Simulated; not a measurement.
## Single-point calculation of InSe

- system: InSe (R3m, 4 atoms in the cell)
- method: DFT, PBE, plane waves, PAW, no spin polarisation

The structure was made by swapping elements on the sites of another compound; it need not be a known phase.

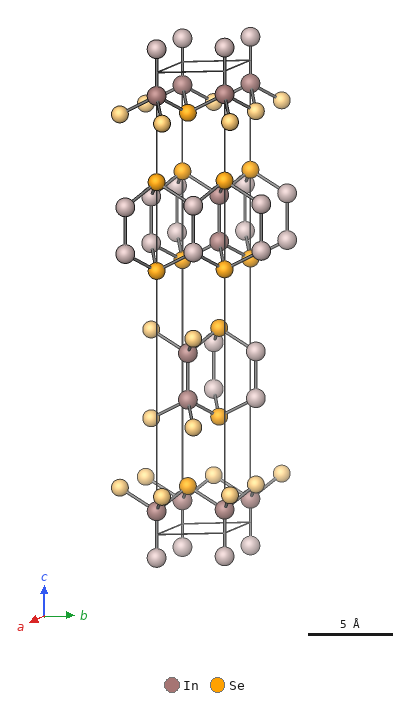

*The structure as given in the input (ball-and-stick view of the cell 3 times as large as that of the calculation, set on its symmetry axes, seen slightly off an axis; neighbours outside the cell are drawn fainter).*

## Input
```yaml
crystal:
  lattice:
    - [2.0439371499, 1.1800676637, 9.3108795907]
    - [-2.0439371499, 1.1800676637, 9.3108795907]
    - [0.0, -2.3601353274, 9.3108795907]
  atoms:
    - { symbol: In, position: [0.9492967387, 0.9492967387, 0.9492967387] }
    - { symbol: In, position: [0.0503760661, 0.0503760661, 0.0503760661] }
    - { symbol: Se, position: [0.2370869179, 0.2370869179, 0.2370869179] }
    - { symbol: Se, position: [0.4292402773, 0.4292402773, 0.4292402773] }
basis:
  ecutwfc: 420
kpoints:
  mp_grid: { grid: [12, 12, 12] }
hamiltonian:
  xc: pbe
scf:
  occupations: { method: fermi_dirac, width: 0.001 }
  initial_density: { chi_scale: 0.0 }
  mixing: { preconditioner: local_kerker }
output:
  forces: true
  eigenvalues: true
  stress: true
```

Launch command:
```bash
dft run input.yaml --threads 1 --pin off --max-ram 2560MiB --backend cpu --events-out ev --progress --plain --runs-dir out
```

## Output
```
basis.fft_grid_basis auto: the FFT boxes are laid along the combinations [[1, 0, -1], [0, 1, -1], [0, 0, 1]] of the cell's own vectors, 4.088, 4.088 and 9.605 Å long. The dense box has 30×30×72 points. Along the cell's own vectors, as sized, it would have 72×72×72, 5.76 times as many. Of the 6 symmetry operations that the crystal satisfies within crystal.symmetry.tolerance (time reversal apart; of a slab, those that keep its plane) the dense box along the cell's own vectors carries 6, and the one as laid loses 4 of those. basis.fft_grid_basis: typed keeps the cell's own vectors: state it where this run's energies or levels are differenced outside the engine with another run's, or held beside a run that keeps those vectors.
Engine: dft, x86_64-unknown-linux-gnu
Pseudopotentials: kind: paw
Pseudopotential: In, paw, valence charge 13, recommended cutoff 420 eV (normal), In.paw
Pseudopotential: Se, paw, valence charge 16, recommended cutoff 420 eV (normal), Se.paw
Functional definition: PBE
  parameter kappa = 0.804
  parameter beta = 0.06672455060314922
  exchange = pbe_x(kappa = kappa, mu = beta*pi^2/3)
  correlation = pbe_c(beta = beta)
Crystal: 4 atoms, lattice volume = 134.746 Å³
Basis set: ecut = 420 eV, 2605 PW (Γ), FFT grids on a1−a3, a2−a3, a3, exchange–correlation on 60×60×144 points (8 copies of the dense FFT grid, shifted against one another)
Bands: 35, of which v1, the nominal top of the filled ones, is band 29 counted from 1 (28 counted from 0)
Symmetry: 6 space group operations
Space group: R3m (ITA 160), of the structure as read, at distance tolerance 5.1e-5 Å
k-points: 189 of 1728 (time reversal used)
Non-local potential: In, projectors of the file, l = 0: 2, l = 1: 2, l = 2: 2, l = 3: 2
Non-local potential: Se, projectors of the file, l = 0: 2, l = 1: 2, l = 2: 3, l = 3: 1
PAW form: soft (Blöchl's): semilocal exchange-correlation on the pseudo side does not see the compensation charge
PAW one-centre angular grid: In, 590 points (default); XC on 64 Gauss nodes
PAW one-centre angular grid: Se, 590 points (default); XC on 64 Gauss nodes
Initial density: superposition of atomic densities (chi_scale 0, normalization cell)
Initial wavefunctions: pseudopotential atomic-orbital guess
Functional: x = pbe(κ = 0.804, μ = 0.2195149727645171), c = pbe(β = 0.06672455060314922)
SCF iter   1: F=—  HF=-22136.403106 eV  |F-HF|=—  |Δ(HF+E_count)|=         —  Δρ=2.76e-2  dr2=1.97e0  ethr=3.10e-3  ⟨swp⟩=6.6  Hψ=26006  notcnv=0
SCF iter   2: F=—  HF=-22136.019027 eV  |F-HF|=—  |Δ(HF+E_count)|=   3.84e-1  Δρ=1.53e-2  dr2=3.82e-1  ethr=3.10e-3  ⟨swp⟩=2.2  Hψ=9111  notcnv=0  defer=211
SCF iter   3: F=—  HF=-22135.956690 eV  |F-HF|=—  |Δ(HF+E_count)|=   6.23e-2  Δρ=5.01e-3  dr2=4.85e-2  ethr=6.59e-4  ⟨swp⟩=3.0  Hψ=12808  notcnv=0  defer=22
automatic band count: iteration 3 solves 34 bands in place of 35: the levels show a gap, and the empty bands left out lie too high to hold charge; the band table lists the bands solved (type scf.n_extra_bands for more)
SCF iter   4: F=—  HF=-22135.950848 eV  |F-HF|=—  |Δ(HF+E_count)|=   5.84e-3  Δρ=1.36e-3  dr2=1.75e-3  ethr=8.37e-5  ⟨swp⟩=2.7  Hψ=9091  notcnv=0  defer=22
SCF iter   5: F=—  HF=-22135.951119 eV  |F-HF|=—  |Δ(HF+E_count)|=   2.71e-4  Δρ=2.53e-4  dr2=7.77e-5  ethr=3.02e-6  ⟨swp⟩=3.1  Hψ=12756  notcnv=0  defer=22
SCF iter   6: F=—  HF=-22135.951148 eV  |F-HF|=—  |Δ(HF+E_count)|=   2.90e-5  Δρ=5.64e-5  dr2=5.17e-6  ethr=1.34e-7  ⟨swp⟩=3.0  Hψ=13291  notcnv=0  defer=22
SCF iter   7: F=—  HF=-22135.951149 eV  |F-HF|=—  |Δ(HF+E_count)|=   1.50e-6  Δρ=1.47e-5  dr2=1.13e-6  ethr=8.91e-9  ⟨swp⟩=2.0  Hψ=12808  notcnv=0  defer=22
SCF iter   8: F=-22135.951149 eV  HF=-22135.951149 eV  |F-HF|=7.12e-9  |Δ(HF+E_count)|=   2.09e-7  Δρ=3.93e-6  dr2=2.59e-8  ethr=1.72e-10  ⟨swp⟩=3.7  Hψ=26180  notcnv=0
SCF 1 converged in 8 iterations: F = -22135.951149 eV  dr2 = 2.59e-8
  greatest PAW one-centre occupation: 1.000 electrons in one spin orbital (limit 2), on the Se atom at site 2 (counted from 0), in its partial waves of l = 2
```

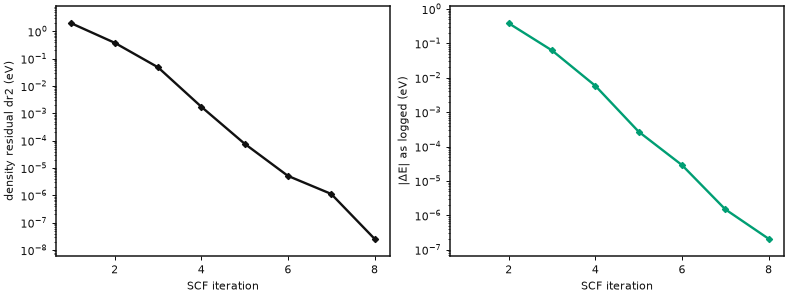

*Convergence of the self-consistent field: density residual dr2 and size of the energy change against the SCF iteration.*

The residual falls at every step.

```
SCF converged after 8 iterations
Free energy (F): -22135.951149 eV
Harris-Foulkes:  -22135.951149 eV  (|F-HF|=7.12e-9)
Internal energy: -22135.951149 eV  (E = F + TS)
E sigma→0 (E₀):  -22135.951149 eV
Fermi energy:    5.653524 eV
--- Per-component energies (eV) ---
  E_band       = -1004.064792
  E_kinetic    = 720.572173
  E_local      = -8759.613822  (includes V_loc(G=0)·N_el)
  E_nonlocal   = -457.007834
  E_hartree    = 4027.235132
  E_xc         = -637.664344
  E_vxc        = -393.024866  (∫ρ·V_xc dr)
  E_paw        = -12132.818707  (= ΣΔE_a)
  E_vpaw       = -169.452412  (= ΣTr[D̂ρ^β])
  E_aug_tail   = -0.001155  (compensation charges beyond the density's cutoff)
  E_ewald      = -4896.652592
  E_smearing   = -0.000000  (= −TS)
  E_closure    = -0.000000  (closes the sum)
  Σ components = -22135.951149   (vs F -22135.951149, Δ=0.00e0)
--- Forces (eV/Å), atoms counted from 1 ---
  atom   1  In     0.00000000     0.00000000    -0.00688304
  atom   2  In     0.00000000     0.00000000     0.00563287
  atom   3  Se     0.00000000    -0.00000000    -0.00441388
  atom   4  Se     0.00000000    -0.00000000     0.00566438
  max |Σ_I F_I| component: 3.43e-7 eV/Å
--- Stress (GPa, compression-positive) ---
        0.000522       0.000000       0.000000
        0.000000       0.000522       0.000000
        0.000000       0.000000       0.053855
  P = ⅓ Tr σ = 0.0183 GPa (0.183 kbar)
--- Band table (eV; the first three rows and the last of 189) ---
  k-point 0: bands = ["-41.7732", "-41.7732", "-41.7731", "-41.7731", "-41.7389", "-41.7389", "-41.7389", "-41.7389", "-41.7266", "-41.7265", "-9.1143", "-8.9416", "-8.9416", "-8.8657", "-8.8657", "-8.8581", "-8.8581", "-8.6947", "-8.6947", "-8.6609", "-7.5608", "-7.3912", "-0.3754", "2.0845", "4.3487", "4.3487", "4.3905", "4.3905", "4.5115", "6.7073", "7.5317", "9.8104", "9.8104", "11.0333"]
  k-point 1: bands = ["-41.7732", "-41.7732", "-41.7731", "-41.7731", "-41.7389", "-41.7389", "-41.7389", "-41.7389", "-41.7266", "-41.7265", "-9.1139", "-8.9619", "-8.9407", "-8.8884", "-8.8614", "-8.8597", "-8.8551", "-8.7112", "-8.6952", "-8.6384", "-7.4965", "-7.3321", "-0.3409", "2.0238", "3.8809", "4.1016", "4.2675", "4.3178", "4.6570", "6.9902", "7.8930", "9.4115", "9.8817", "10.7500"]
  k-point 2: bands = ["-41.7732", "-41.7731", "-41.7731", "-41.7731", "-41.7389", "-41.7389", "-41.7389", "-41.7389", "-41.7266", "-41.7265", "-9.1157", "-9.0081", "-8.9441", "-8.9388", "-8.8640", "-8.8498", "-8.8462", "-8.7275", "-8.6967", "-8.6077", "-7.3213", "-7.1701", "-0.2606", "1.7825", "3.1443", "3.6484", "4.0618", "4.1299", "4.7428", "7.4129", "8.2135", "9.1134", "10.0312", "10.2178"]
  k-point 188: bands = ["-41.7732", "-41.7732", "-41.7731", "-41.7731", "-41.7389", "-41.7389", "-41.7389", "-41.7389", "-41.7266", "-41.7265", "-9.1143", "-8.9417", "-8.9417", "-8.8657", "-8.8657", "-8.8581", "-8.8581", "-8.6947", "-8.6947", "-8.6617", "-7.5128", "-7.4415", "-0.2762", "1.7635", "4.3185", "4.3185", "4.4221", "4.4221", "5.2689", "6.0382", "7.5860", "9.7901", "9.7901", "11.0666"]
```

## Results in brief

```tsv
quantity	value
outcome	converged
space group (tolerance 0.01 Å)	R3m (160)
electrons treated	58
free energy	−22135.9511 eV
Fermi energy	5.654 eV
gap on the k-point mesh	0.77 eV
pressure	0.02 GPa
largest force (length of the vector)	0.007 eV/Å
hardware	1 thread of AMD EPYC (Zen 3), 32 GiB of memory available, shared host
wall time	54 s
peak memory	0.85 GiB
```

## Remarks

Settings chosen away from the usual ones: scf.occupations.method set to fermi_dirac (from gaussian); scf.occupations.width set to 0.001 (from 0.02); scf.initial_density.chi_scale set to 0.0; scf.mixing.preconditioner set to local_kerker.
